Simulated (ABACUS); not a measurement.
System: Nb, space group Im-3m (No. 229).

Input file:
```
INPUT_PARAMETERS
suffix              Nb
calculation         scf
basis_type          pw
pseudo_dir          ./
latname             bcc
symmetry            1
dft_functional      GGA_X_AM05+GGA_C_AM05
ecutwfc             82
pseudo_rcut         10
nspin               1
nbands              11
ks_solver           dav
smearing_method     fd
smearing_sigma      0.00367493
scf_thr             1e-08
scf_nmax            100
mixing_type         broyden
mixing_beta         0.7
cal_force           1
cal_stress          1
kpar                4
```

Launched with:
```bash
OMP_NUM_THREADS=1 mpirun -np 4 abacus > log
```

Method: DFT in plane waves or numerical atomic orbitals with pseudopotentials, no spin polarisation; energies at scaled volumes of the given cell, shape and fractions fixed, counted from the fit's minimum, third-order Birch-Murnaghan fit (ABACUS 3.10.1). Level: AM05.

k mesh 9×9×9; occupations Fermi–Dirac; smearing width 0.05 eV; potentials PseudoDojo NC SR 0.5 PBE standard; wave cutoff 1116 eV; density cutoff 4463 eV; program settings basis pw.

Predict the energy against volume. The volume takes the values 17.32, 18.06, 18.80, 19.53 Å³/atom.

A third-order Birch–Murnaghan fit gives V0 = 17.46 Å³/atom, B0 = 181 GPa and B′ = 3.6. The energy rises from 1 meV/atom at volume 17.32 Å³/atom to 117 meV/atom at 19.53 Å³/atom.

| volume (Å³/atom) | energy (meV/atom) |
| --- | --- |
| 17.32 | 1 |
| 18.06 | 11 |
| 18.80 | 52 |
| 19.53 | 117 |

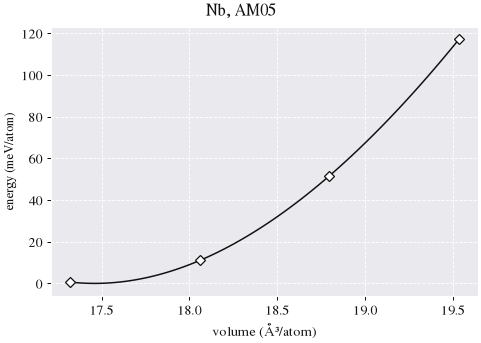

Time and hardware: 5 timed runs behind this (AM05 equation of state) took 1.5 to 6.3 s of wall time each (median 1.6 s), on 4 MPI ranks of Intel Xeon Platinum 8559C (Emerald Rapids). The hosts were shared, so the times are rough.
